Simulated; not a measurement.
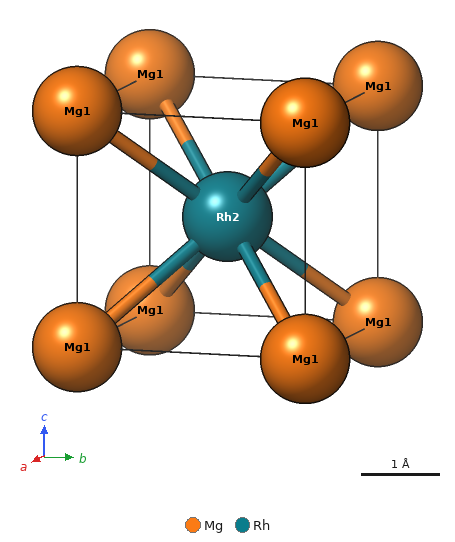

Fig. 1: The structure (ball-and-stick view of the cell of the calculation, seen slightly off an axis; atoms are numbered from 1 in the order of the input).

# MgRh: band-structure calculation

- system: MgRh (Pm-3m, 2 atoms in the cell)
- method: DFT, PBEsol, PAW with the program's default frozen-core files, scalar-relativistic, no spin polarisation

The structure derives from an entry of the Crystallography Open Database. It belongs to a series of runs on one base structure; here: functional pbesol, PAW files. Figures and captions count atoms from 1; the log counts them from 0 in places.

## Input
```yaml
crystal:
  lattice:
    - [3.0992, 0.0, 0.0]
    - [0.0, 3.0992, 0.0]
    - [0.0, 0.0, 3.0992]
  atoms:
    - { symbol: Mg, position: [0.0, 0.0, 0.0] }
    - { symbol: Rh, position: [0.5, 0.5, 0.5] }
kpoints:
  mp_grid: { grid: [13, 13, 13] }
  band_path:
    path:
      - [0.0, 0.0, 0.0]
      - [0.0, 0.5, 0.0]
      - [0.5, 0.5, 0.0]
      - [0.0, 0.0, 0.0]
      - [0.5, 0.5, 0.5]
      - [0.0, 0.5, 0.0]
      - [0.5, 0.5, 0.5]
      - [0.5, 0.5, 0.0]
    npoints: 5
scf:
  occupations: { method: fermi_dirac, width: 0.05 }
hamiltonian:
  xc: pbesol
  pseudopotentials: { kind: paw }
output:
  forces: true
  stress: true
  eigenvalues: true
  efg: { contact_densities: true }
```

Machine: 1 thread of an Arm (aarch64) CPU, shared host.

## What the program printed
```
Rh: output.efg is read without spin–orbit coupling, which moves field gradients at and beside such atoms by some per cent and up to a factor of two; PAW files take it under magnetization.noncollinear and magnetization.spin_orbit
Engine: dft, aarch64-unknown-linux-gnu
Pseudopotentials: kind: paw
Pseudopotential: Mg, paw, valence charge 10, recommended cutoff 420 eV (normal), Mg.paw
Pseudopotential: Rh, paw, valence charge 17, recommended cutoff 420 eV (normal), Rh.paw
Functional definition: PBEsol
  exchange = pbesol_x
  correlation = pbesol_c
Crystal: 2 atoms, lattice volume = 29.768 Å³
Basis set: ecut = 420 eV, 587 PW (Γ), exchange–correlation on 48×48×48 points (8 copies of the dense FFT grid, shifted against one another)
Bands: 18, of which v1, the nominal top of the filled ones, is band 14 counted from 1 (13 counted from 0)
Symmetry: 48 space group operations
Space group: Pm-3m (ITA 221), of the structure as read, at distance tolerance 3.1e-5 Å
k-points: 84 of 2197
Non-local potential: Mg, projectors of the file, l = 0: 3, l = 1: 2, l = 2: 1
Non-local potential: Rh, projectors of the file, l = 0: 3, l = 1: 2, l = 2: 2, l = 3: 1
PAW form: soft (Blöchl's): semilocal exchange-correlation on the pseudo side does not see the compensation charge
PAW frozen core: Mg, regenerated for the run's functional, and the local potential with it (the file was generated under x = pbe(κ = 0.804, μ = 0.2195149727645171), c = pbe(β = 0.06672455060314922))
PAW frozen core: Rh, regenerated for the run's functional, and the local potential with it (the file was generated under x = pbe(κ = 0.804, μ = 0.2195149727645171), c = pbe(β = 0.06672455060314922))
PAW one-centre angular grid: Mg, 110 points (default); XC on 64 Gauss nodes
PAW one-centre angular grid: Rh, 590 points (default); XC on 64 Gauss nodes
Initial density: superposition of atomic densities (neutral atoms: chi_scale 0, normalization atom), corrected by the library's trained network
Initial wavefunctions: pseudopotential atomic-orbital guess
Functional: x = pbesol(κ = 0.804, μ = 0.12345679012345678), c = pbesol(β = 0.046)
SCF iter   1: F=—  HF=-8251.561226 eV  |F-HF|=—  |Δ(HF+E_count)|=         —  Δρ=6.06e-3  dr2=8.53e-3  ethr=1.77e-3  ⟨swp⟩=5.3  Hψ=6682  notcnv=0
preconditioner: auto → none  [metal: Δε(μ)=0.047 eV  Ē_g=8.923 eV  σ=0.050 eV  W_gap=0.23  n_scr=6 (ndim 8)  ℏωp=22.6 eV  f_vac=0.000  D(μ)=1.23/eV (n_scr^D=6)  sad-step TF]
SCF iter   2: F=—  HF=-8251.560536 eV  |F-HF|=—  |Δ(HF+E_count)|=   6.89e-4  Δρ=2.99e-3  dr2=2.23e-3  ethr=3.16e-5  ⟨swp⟩=2.2  Hψ=2656  notcnv=0
SCF iter   3: F=—  HF=-8251.560026 eV  |F-HF|=—  |Δ(HF+E_count)|=   5.11e-4  Δρ=2.85e-4  dr2=1.32e-5  ethr=8.27e-6  ⟨swp⟩=2.4  Hψ=2193  notcnv=0
SCF iter   4: F=—  HF=-8251.560026 eV  |F-HF|=—  |Δ(HF+E_count)|=   2.52e-7  Δρ=6.42e-5  dr2=6.08e-7  ethr=4.88e-8  ⟨swp⟩=2.7  Hψ=2563  notcnv=0
iter 5 did not close the SCF: its close was put off for the readings that it lacked (scf_convergence_deferred on its scf_iter line)
SCF iter   5: F=-8251.560026 eV  HF=-8251.560026 eV  |F-HF|=1.93e-9  |Δ(HF+E_count)|=   3.76e-8  Δρ=8.82e-6  dr2=9.57e-9  ethr=2.25e-9  ⟨swp⟩=2.3  Hψ=2564  notcnv=0
SCF iter   6: F=-8251.560026 eV  HF=-8251.560026 eV  |F-HF|=4.38e-10  |Δ(HF+E_count)|=  6.55e-11  Δρ=1.51e-6  dr2=4.75e-10  ethr=3.55e-11  ⟨swp⟩=1.7  Hψ=4680  notcnv=0
SCF 1 converged in 6 iterations: F = -8251.560026 eV  dr2 = 4.75e-10
  greatest PAW one-centre occupation: 1.000 electrons in one spin orbital (limit 2), on the Mg atom at site 0 (counted from 0), in its partial waves of l = 0
```

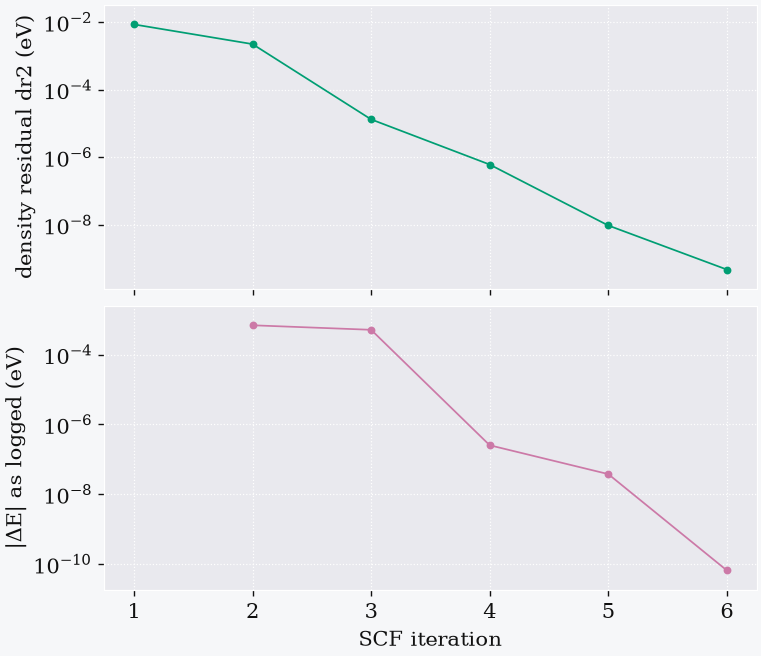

Fig. 2: Convergence of the self-consistent field: density residual dr2 and size of the energy change against the SCF iteration. The residual falls at every step.

```
NSCF: frozen V_eff on 36 k-points
SCF converged after 6 iterations
Free energy (F): -8251.560026 eV
Harris-Foulkes:  -8251.560026 eV  (|F-HF|=4.38e-10)
Internal energy: -8251.549304 eV  (E = F + TS)
E sigma→0 (E₀):  -8251.554665 eV
Entropy (-TS):   -0.010722 eV (-5.361 meV/atom)
Fermi energy:    13.767208 eV
--- Per-component energies (eV) ---
  E_band       = -465.212496
  E_kinetic    = 653.136282
  E_local      = -3255.895057  (includes V_loc(G=0)·N_el)
  E_nonlocal   = 455.461412
  E_hartree    = 1148.819694
  E_xc         = -250.049756
  E_vxc        = -316.155721  (∫ρ·V_xc dr)
  E_paw        = -3805.888091  (= ΣΔE_a)
  E_vpaw       = -299.400480  (= ΣTr[D̂ρ^β])
  E_aug_tail   = 0.000840  (compensation charges beyond the density's cutoff)
  E_ewald      = -3197.469689
  E_core_change = 0.335062  (= ΣΔE_core)
  E_smearing   = -0.010722  (= −TS)
  E_closure    = 0.000000  (closes the sum)
  Σ components = -8251.560026   (vs F -8251.560026, Δ=0.00e0)
--- Forces (eV/Å), atoms counted from 1 ---
  atom   1  Mg     0.00000000    -0.00000000    -0.00000000
  atom   2  Rh     0.00000000     0.00000000    -0.00000000
  max |Σ_I F_I| component: 1.27e-29 eV/Å
--- Stress (GPa, compression-positive) ---
       -1.933115       0.000000       0.000000
        0.000000      -1.933115       0.000000
       -0.000000       0.000000      -1.933115
  P = ⅓ Tr σ = -1.9331 GPa (-19.331 kbar)
--- PAW observables at the nuclei: V_zz in 10²¹ V/m², potentials from the cell's mean, atoms counted from 1 ---
  atom   1  Mg V_zz =    +0.000000   η = 0.0000   by run symmetry: forbidden
            electrostatic potential = -1109.807244 V   contact ρ = 7766.084123 e/Å³
  atom   2  Rh V_zz =    +0.000000   η = 0.0000   by run symmetry: forbidden
            electrostatic potential = -7021.056777 V   contact ρ = 788660.528445 e/Å³
--- Band table (eV; the first three rows and the last of 84) ---
  k-point 0: bands = ["-63.4059", "-59.7983", "-31.3199", "-31.3199", "-31.3199", "-26.7356", "-26.7356", "-26.7356", "6.7708", "10.8716", "10.8716", "13.5946", "13.5946", "13.5946", "22.0742", "22.0742", "22.0742", "25.2442"]
  k-point 1: bands = ["-63.4056", "-59.7982", "-31.3251", "-31.3194", "-31.3194", "-26.7374", "-26.7357", "-26.7357", "6.8760", "10.8978", "10.9205", "13.5234", "13.5234", "13.6025", "21.3055", "22.2294", "22.2294", "25.1043"]
  k-point 2: bands = ["-63.4046", "-59.7981", "-31.3395", "-31.3178", "-31.3178", "-26.7422", "-26.7359", "-26.7359", "7.1847", "10.9716", "11.0536", "13.3350", "13.3350", "13.6245", "19.8665", "22.6660", "22.6660", "24.7267"]
  k-point 83: bands = ["-63.3886", "-59.7940", "-31.3910", "-31.3908", "-31.3908", "-26.7606", "-26.7606", "-26.7603", "10.6686", "10.7188", "10.7188", "14.4092", "14.4092", "17.8226", "18.4352", "18.4352", "21.2714", "23.0165"]
```

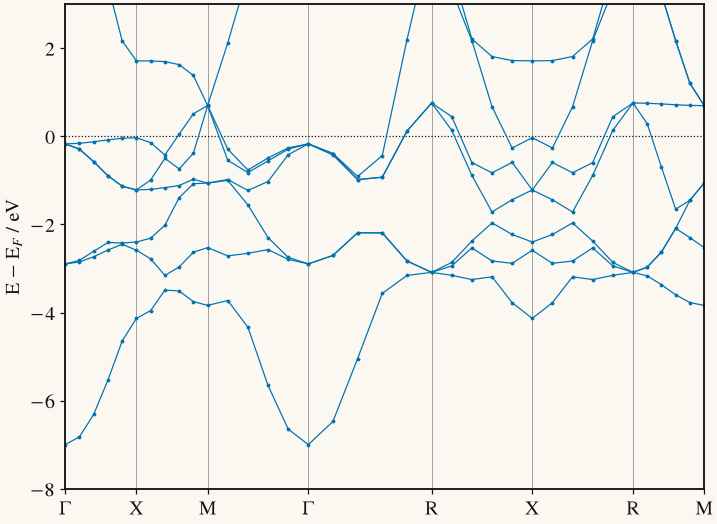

Fig. 3: Band structure along Γ–X–M–Γ–R–X–R–M, with energies from the Fermi level. Bands cross the Fermi level: a metal at this level of theory.

## Summary

```tsv
quantity	value
outcome	converged
space group (tolerance 0.01 Å)	Pm-3m (221)
electrons treated	27
free energy	−8251.5600 eV
Fermi energy	13.767 eV
pressure	−1.93 GPa
field gradient V_zz (10²¹ V/m²)	zero at all sites
electronic character	metal
largest force (length of the vector)	under 0.001 eV/Å
wall time	4.7 s
peak memory	0.36 GiB
```

## Notes

The program warns: the field gradients leave out spin–orbit coupling.
